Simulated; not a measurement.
# The substitutional impurity Tl_Al in AlN (F-43m) at charge −2, part 2 of 2

How does the lattice of AlN (F-43m) respond to Tl_Al at charge −2, and which states lie at the filling edge? The model is a cell of 54 host atoms with 1 Al taken out and 1 Tl put in.

Plane-wave PAW DFT, r2SCAN; relaxation and single points of a defect supercell at fixed charge in a uniform background.

So far: Set-up; Geometry, r2SCAN.

## 2. Geometry, r2SCAN (continued)

Level of this step: plane-wave PAW DFT, r2SCAN; relaxation of all atoms of a defect supercell at fixed charge in a uniform background; PAW set soft_1.

The steps of the relaxation:

```
step  energy less that of the first step (eV)  largest force component (eV/Å)
   1                                   0.0000                          7.1867
   2                                  -4.4254                          2.4353
   3                                  -5.3874                          1.0800
   4                                  -5.7866                          0.2969
   5                                  -5.8105                          0.0750
   6                                  -5.8123                          0.0259
   7                                  -5.8125                          0.0142
```

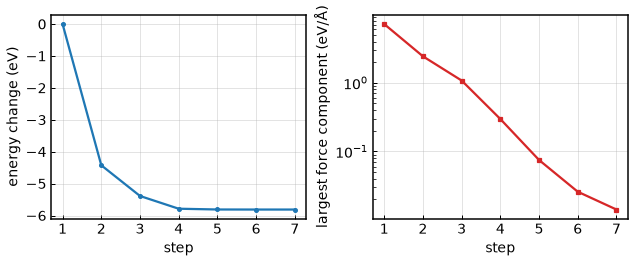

Energy and largest force along the relaxation.

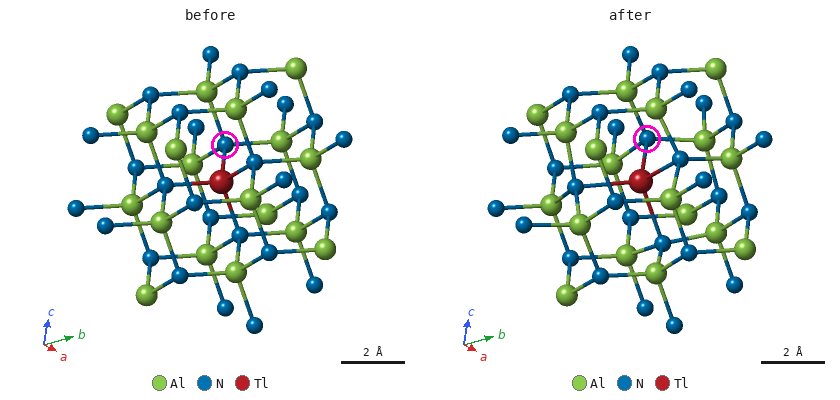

Before and after: the atoms that start within 5 Å of the centre. N18, which moves most, is ringed if it is among them.

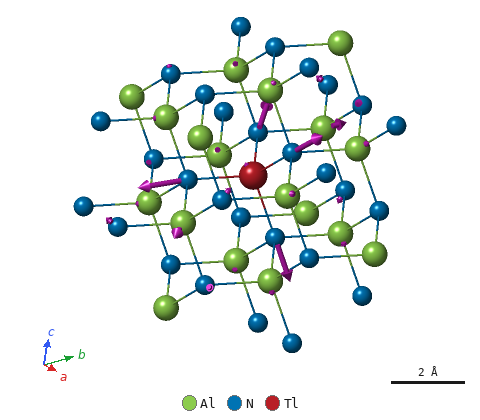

Displacements in the relaxation from the typed sites near the centre, exaggerated, the mean shift taken out; the longest in the cell stands for 0.34 Å.

The atoms that moved most (Å, from the sites as typed, ahead of the random displacement, the mean shift of all atoms taken out):

```
atom      dx      dy      dz  length
 N18   0.212  -0.217  -0.159   0.343
 N30  -0.217   0.212  -0.159   0.342
 N36   0.187   0.187   0.194   0.327
 N34  -0.172  -0.172   0.168   0.296
 Al5   0.081  -0.084   0.042   0.124
Al47  -0.083   0.080   0.042   0.123
Al11  -0.060  -0.060  -0.061   0.104
 Al9   0.055   0.055  -0.060   0.098
```

The largest force component ends at 0.0142 eV/Å, within the tolerance of 0.02 eV/Å. The energy fell by 5.81 eV, counted from the randomly displaced start.

Neighbours of Tl35 at the end:

```
atom  distance (Å)
 N34         2.212
 N36         2.220
 N30         2.220
 N18         2.220
Al13         3.087
Al25         3.087
Al31         3.100
Al17         3.106
Al29         3.106
Al33         3.131
Al23         3.132
Al53         3.133
Al21         3.142
Al51         3.142
```

## 3. Levels and charges at this geometry

Defect states can disperse in a cell of this size, so the energy is taken again at a 2×2×2 shifted mesh, on the relaxed structure. This run also reports how far each state near the gap is spread, and the spin density at the nuclei.

The sampling is now a 2×2×2 shifted mesh.

Input file qm2_M2.point/input.yaml:

```yaml
crystal:
  checkpoint: "../qm2_M2.relax.run"
  host: checkpoint
total_charge: -2
basis:
  ecutwfc: 500
  xc_grid: 2
hamiltonian:
  xc: r2scan
  pseudopotentials: { kind: paw, paw: { folder: soft_1 } }
kpoints:
  mp_grid: { grid: [2, 2, 2], shift: [0.5, 0.5, 0.5] }
magnetization:
  spin_polarized: true
  initial_magnetization: 2
  spin_locking: { lock_magnetization: hard }
scf:
  occupations: { method: fermi_dirac, width: 0.01 }
  max_iter: 80
output:
  forces: true
  eigenvalues: true
  charged_corrections:
    epsilon: 4.64
    static_epsilon: 8.51
    defect_position: [0.333333, 0.666667, 0.666667]
  eigenstates: { localisation: true }
  populations: true
  efg: {}
checkpoint:
  read: "../qm2_M2.relax.run"
  write: "../qm2_M2.point.run"
  compress: false
  write_wavefunctions: false
  write_every: 100000
```

Run with:

```
> dft run input.yaml --threads 4 --pin off --max-ram 7536MiB --backend cpu --events-out ev --progress --plain --runs-dir out
```

Numbers of over 12 decimals in the logs are rounded to 6 here.

The log of the run:

```text
[...]
crystal.checkpoint: the structure is that of <dir>, a `relax` run, at its step 7: its result, under r2scan at a charge of -2 e; 54 atoms read, 0 with a starting moment; crystal.structure_sha256 for this input is
Tl: output.efg is read without spin–orbit coupling, which moves field gradients at and beside such atoms by some per cent and up to a factor of two; PAW files take it under magnetization.noncollinear and magnetization.spin_orbit
[...]
Crystal: 54 atoms, lattice volume = 563.102 Å³
Basis set: ecut = 500 eV, 14331 PW (Γ), exchange–correlation on 144×144×144 points (8 copies of the dense FFT grid, shifted against one another)
Bands: 169, of which v1, the nominal top of the filled ones, is band 114 counted from 1 (113 counted from 0)
Symmetry: 1 space group operations
[...]
k-points: 4 of 8 (time reversal used)
[...]
Stability of the state it starts from, as read at its close in the collinear treatment: not read, because the mixer in use, unlike msr1, does not test its closes by its own steps (another_mixer); its run was given moments
Starting moments: Σ|m| = 2 μB on 54 of 54 sites; this step starts from the density that it was given
[...]
SCF iter  12: F=-35958.435460 eV  HF=-35958.435460 eV  |F-HF|=1.09e-9  |Δ(HF+E_count)|=   7.79e-9  Δρ=6.56e-7 (↑6.55e-7 ↓6.56e-7)  dr2=6.73e-9  dr2_τ=7.79e-11  dr2_m=2.13e-10  M=2.000 μB ∫|m|=2.168 μB  ethr=1.19e-11  ⟨swp⟩=3.0  Hψ=2838  notcnv=0
SCF 1 converged in 12 iterations: F = -35958.435460 eV  dr2 = 6.73e-9
[...]
this state was not tested for a lower state beside it, because the mixer in use, unlike msr1, does not test its closes by its own steps (another_mixer; see scf.mixing.algorithm and scf.lower_state_search)
SCF converged after 12 iterations
Magnetization: 2.0000 μB (115.0000 up, 113.0000 down)
Absolute magnetization: 2.1593 μB (∫|ρ↑−ρ↓|, with the PAW one-centre terms)
[...]
Per-site moments (μB) at R_I (Å): [(0.0025748, 0.767945), (0.00233437, 0.778839), (0.0024917, 0.770404), [... 51 left out ...]
Free energy (F): -35958.435460 eV
[...]
Internal energy: -35958.435460 eV  (E = F + TS)
E sigma→0 (E₀):  -35958.435460 eV
Entropy (-TS):   -0.000000 eV (-0.000 meV/atom)
Fermi energy:    11.478720 (↑ 11.615061, ↓ 9.743964) eV
[...]
--- Forces (eV/Å), atoms counted from 1 ---
  atom   1  Al     0.07000823     0.08860338    -0.04745552
  atom   2  N     -0.03763779    -0.03236460    -0.02484743
  [... 10 atoms left out ...]
  atom  13  Al     0.00506389     0.12259384     0.07150866
  [... 3 atoms left out ...]
  atom  17  Al     0.04177869     0.04810230     0.02644856
  atom  18  N      0.08804412    -0.20611930    -0.02007116
  [... 6 atoms left out ...]
  atom  25  Al     0.12304406     0.00257522     0.07268221
  [... 3 atoms left out ...]
  atom  29  Al     0.04874102     0.03982715     0.02502163
  atom  30  N     -0.20537581     0.08994775    -0.02077451
  [... 2 atoms left out ...]
  atom  33  Al    -0.01029458    -0.01071907    -0.00494761
  atom  34  N      0.02566838     0.02266489     0.09249887
  atom  35  Tl     0.02251167     0.02242314    -0.05347589
  atom  36  N     -0.07893154    -0.07896011     0.05392107
  [... 18 atoms left out ...]
  max |Σ_I F_I| component: 9.44e-3 eV/Å
--- PAW observables at the nuclei: V_zz in 10²¹ V/m², potentials from the cell's mean, atoms counted from 1 ---
  [... 24 lines on atoms farther from the defect left out ...]
  atom  13  Al V_zz =    -1.360109   η = 0.5527   by run symmetry: allowed
            electrostatic potential = -1231.691647 V   contact ρ = 10108.413785 e/Å³   contact ρ_s (e/Å³): all electrons -0.021421, valence -0.020499
  [... 6 lines on atoms farther from the defect left out ...]
  atom  17  Al V_zz =    -1.284608   η = 0.4881   by run symmetry: allowed
[...]
atom  18  N  V_zz =    +0.703184   η = 0.5110   by run symmetry: allowed
[...]
atom  25  Al V_zz =    -1.356046   η = 0.5555   by run symmetry: allowed
[...]
atom  29  Al V_zz =    -1.283318   η = 0.4897   by run symmetry: allowed
[...]
atom  30  N  V_zz =    +0.704424   η = 0.5074   by run symmetry: allowed
[...]
atom  33  Al V_zz =    -1.087822   η = 0.5160   by run symmetry: allowed
[...]
atom  34  N  V_zz =    +1.272270   η = 0.3391   by run symmetry: allowed
[...]
atom  35  Tl V_zz =    -3.942222   η = 0.5733   by run symmetry: allowed
[...]
atom  36  N  V_zz =    +1.166172   η = 0.3610   by run symmetry: allowed
[...]
--- Charged-cell corrections in eV (Makov–Payne, q = -2.000 e, ε = 4.640 of the electrons, 8.510 with the ions) ---
[...]
E_corr1          = +2.170906  (monopole, q²α_M/2εL)
  F Makov-Payne    = n/a  (the rows are of the electrons' constant alone; dft place-levels tells what screens the charge)
[...]
--- Band table (eV; the first three rows and the last of 8) ---
[...]
[... further k-points left out ...]
--- Löwdin populations: 54 sites ---
  site symbol       q [e]    m [muB]
     0     Al      1.9130     0.0213
     1      N      6.0631     0.0047
  [... 10 atoms left out ...]
    12     Al      1.9213     0.0150
  [... 3 atoms left out ...]
    16     Al      1.9201     0.0128
    17      N      6.0275     0.1937
  [... 6 atoms left out ...]
    24     Al      1.9212     0.0150
  [... 3 atoms left out ...]
    28     Al      1.9200     0.0128
    29      N      6.0276     0.1933
  [... 2 atoms left out ...]
    32     Al      1.9090     0.0152
    33      N      6.0382     0.1197
    34     Tl     12.4824     0.1760
    35      N      6.0392     0.1466
  [... 18 atoms left out ...]
  spilling = 0.008457 (of n_electrons = 228.000000)
```

Wall time 2.2 min (4 threads of Intel Xeon Platinum 8259CL at 2.50GHz (Skylake/Cascade Lake), shared host); peak memory 3.1 GiB; 8.2 min of CPU time.

Reading the cycles: dr2 is the Hartree energy of the density residual (eV), the measure of convergence; HF is the Harris–Foulkes estimate of the energy, which meets the free energy F at convergence.

Under r2SCAN at a 2×2×2 shifted mesh the largest force component on this structure is 0.31 eV/Å, so it isn't at rest in these settings.

States next to the filling edge at the first k-point, on the run's own zero (eigenstates.tsv). The participation number counts the atoms that a state is spread over, of 54; bands count from 0.

```
spin  band  energy (eV)  occupation  participation  largest share on  share
down   107        6.819        1.00           28.5               N18   0.06
down   108        6.868        1.00           24.9                N8   0.11
down   109        6.883        1.00           24.7               N24   0.07
down   110        7.400        1.00            6.2               N36   0.35
down   111        7.803        1.00            7.5               N34   0.28
down   112        8.001        1.00            6.0               N18   0.26
down   113       11.681        0.00           14.4              Tl35   0.17
down   114       12.134        0.00           41.7              Al11   0.05
down   115       12.273        0.00           48.8              Al15   0.03
down   116       12.332        0.00           48.1              Al39   0.03
down   117       12.737        0.00           34.9              Tl35   0.10
  up   109        6.832        1.00           27.3               N24   0.07
  up   110        7.127        1.00            7.0               N36   0.32
  up   111        7.543        1.00            7.9               N34   0.27
  up   112        7.674        1.00            6.5               N18   0.24
  up   113       10.968        1.00           21.7               Al5   0.09
  up   114       11.112        1.00           14.0              Tl35   0.17
  up   115       12.153        0.00           49.4              Al15   0.03
  up   116       12.255        0.00           48.7              Al39   0.03
  up   117       12.405        0.00           37.8              Tl35   0.08
  up   118       12.697        0.00           48.8              Tl35   0.04
  up   119       12.956        0.00           46.2               N36   0.04
```

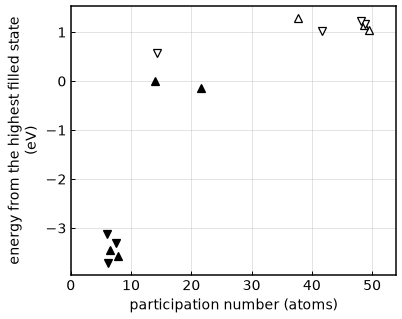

States next to the filling edge at the first k-point: energy against spread. Filled marks are occupied, open marks empty; triangles up and down are the spins.

Under r2SCAN at the first k-point of a 2×2×2 shifted mesh, the highest filled state is spin up, spread over 14 of 54 atoms, and the lowest empty one, 0.57 eV above it, is spin down, spread over 14 of 54 atoms.

Valence electrons by atom (Löwdin), nearest atoms first, with the excess over far atoms of the same element, which can also hold differences between inequivalent host sites (the log counts sites from 0):

```
atom  distance from the centre (Å)  electrons  excess
Tl35                          0.02     12.482       -
 N34                          2.19      6.038  -0.028
 N36                          2.22      6.039  -0.027
 N18                          2.23      6.028  -0.039
 N30                          2.23      6.028  -0.039
Al13                          3.11      1.921   0.002
Al17                          3.11      1.920   0.001
Al25                          3.11      1.921   0.002
```

The largest moments in the atoms' spheres: N18 0.15, N30 0.15, N36 0.11, N34 0.09, Tl35 0.07, N42 0.02 μB.

Isotropic hyperfine couplings from the contact spin densities (Fermi contact term with core polarisation, no dipolar part), the largest:

```
atom  isotope  distance from the centre (Å)  contact spin density (e/Å³)  A (MHz)
Tl35    205Tl                          0.02                          134  26091.4
 N18      14N                          2.23                         1.30     31.1
 N30      14N                          2.23                         1.30     31.1
 N36      14N                          2.22                         1.19     28.5
 N34      14N                          2.19                         1.07     25.6
 N42      14N                          4.77                        0.500     12.0
  N4      14N                          3.60                        0.415      9.9
 N46      14N                          3.61                        0.415      9.9
  N6      14N                          3.60                        0.410      9.8
 N48      14N                          3.61                        0.410      9.8
```

From the caveats of place-levels on the r2SCAN run of this state at a 2×2×2 shifted mesh, each cut to its opening words:

- charge −2 (2 μB): it parts from the run at its places by a charge that spreads by about 2.4 Å along one vector (1.3 Å or more is wide), by its potential at epsilon 4.64, taken [...]
- charge −2 (2 μB): its alignment with the host at atomic sites is doubtful: the mean over the far sites moves by +0.3000 eV from their farther parts to their nearer, more than [...]
- charge −2 (2 μB): the host's ions (past the first shell or, of a walk that freed a part, those that it held) aren't shown at rest: they stand up to 0.127 Å off their sites, 0.77 [...]
- charge −2 (2 μB): its displacements don't fall off away from the defect: farther atoms stand 0.018 Å off the host's places
- charge −2 (2 μB): flagged: stability check not made

## 4. What came out

```
charge                                                                 : −2
total moment                                                           : 2.00 μB, locked in the input
energy over the lowest state of this charge, uncorrected               : 0.15 eV
energy gained in the first finished relaxation of this state as set up : 5.81 eV, from the randomly displaced start
largest displacement from the ideal sites                              : 0.34 Å
neighbours of Tl35                                                     : N 2.21, N 2.22, N 2.22, N 2.22, Al 3.09, Al 3.09, Al 3.10, Al 3.11, Al 3.11, Al 3.13, Al 3.13, Al 3.13, Al 3.14, Al 3.14 Å
move of Tl35 off its site                                              : 0.03 Å
highest filled state at the first k-point                              : spin up, spread over 14 of 54 atoms
lowest empty state at the first k-point                                : 0.57 eV above it, spin down, spread over 14 of 54 atoms
```

**Reading.** At charge −2 the cell relaxes by 5.81 eV from its start (a figure that depends in part on that start) in its first finished relaxation; after the last one (r2SCAN) atoms stand up to 0.34 Å from the ideal sites; at the first k-point the highest filled state is spread over 14 of 54 atoms and the lowest empty one lies 0.57 eV above it. place-levels (r2SCAN) holds charge −2 at 0 μB (lowest) and 2 μB (0.18 eV over the lowest), and puts (−1/−2) at 4.27 eV (with band filling) above the valence top, with a gap of 3.92 eV. Another run of this charge, with another spin or start, lies 0.15 eV lower under r2SCAN at a 2×2×2 shifted mesh, a margin that sampling or further relaxation can turn. The energy fell by 5.812 eV from the randomly displaced start; against the sites as typed, N18 ends farthest off, by 0.34 Å, once the mean shift is taken out. Under r2SCAN the spin or a carrier reads as spread out; as far as it is, those hyperfine couplings shrink as the cell grows and aren't those of a centre alone. Keep in mind: r2SCAN makes the gap too small and tends to spread out bound carriers; spin–orbit coupling, which can matter with heavy atoms, is left out; force components of up to 0.31 eV/Å remain in a run at the final settings.

[Logs are printed without paths, hosts, clocks, repeated set-up lines and the standing remarks that a program may print on its own settings, such as how far it seeks lower states.]

[Hosts, paths, dates, database ids (printed as entryN), source tags and the programs' standing remarks are cut or masked in the printed files.]

[A defect's name tells the site on which it was built; relaxed atoms can leave that site.]

[For some hosts the program warned that the k-mesh of the response run may be too coarse for force constants and the static dielectric constant; such warnings are not shown here.]
